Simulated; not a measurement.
# MgO: does the functional matter for S of holes?

MgO (space group P6₃/mmc, No. 194); a = 3.494 Å and c = 4.194 Å. The same cell, computed in the unnamed code with PBEsol and LDA; rigid bands, constant relaxation time.

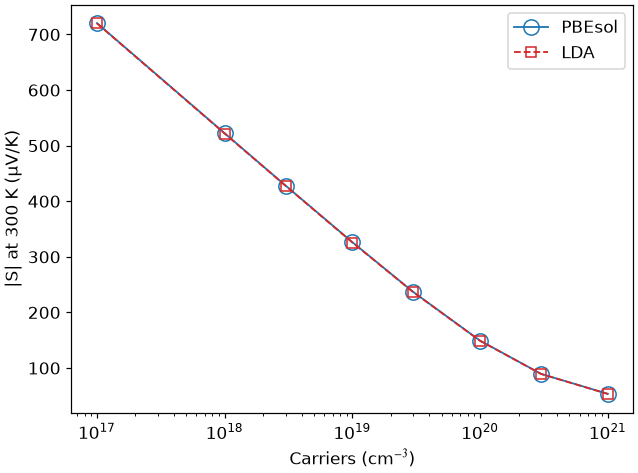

```
functional  gap (eV)  |S| at 10²⁰ cm⁻³ (µV/K)
    PBEsol      3.27                      149
       LDA      3.29                      149
```

At 10²⁰ cm⁻³ the functionals agree on |S| of holes to within 1 µV/K. MgO normally takes another structure (Fm3̄m).

Wall times in the study that this comes from, which may hold more runs than are used here (unnamed code, MgO, 4 atoms, cutoff 420 eV), all on 2 threads of Arm Neoverse N1, shared host:

| run | level | k-mesh | dense mesh | runs | wall time |
| --- | --- | --- | --- | --- | --- |
| SCF | PBEsol | 6×6×4 | – | 1 | 0.97 s |
| cell relaxation | PBEsol | 9×9×6 | – | 2 | 4.3 to 13 s each |
| SCF, dense-mesh levels and bands, from a saved state | PBEsol | 9×9×6 | 21×21×14 | 1 | 14 s |
| SCF and states at listed k-points, from a saved state | PBEsol | 9×9×6 | – | 1 | 6.3 s |
| SCF | LDA | 9×9×6 | – | 2 | 2 to 2.1 s each |
| SCF, dense-mesh levels and bands, from a saved state | LDA | 9×9×6 | 21×21×14 | 1 | 14 s |
| SCF and states at listed k-points, from a saved state | LDA | 9×9×6 | – | 1 | 6.3 s |
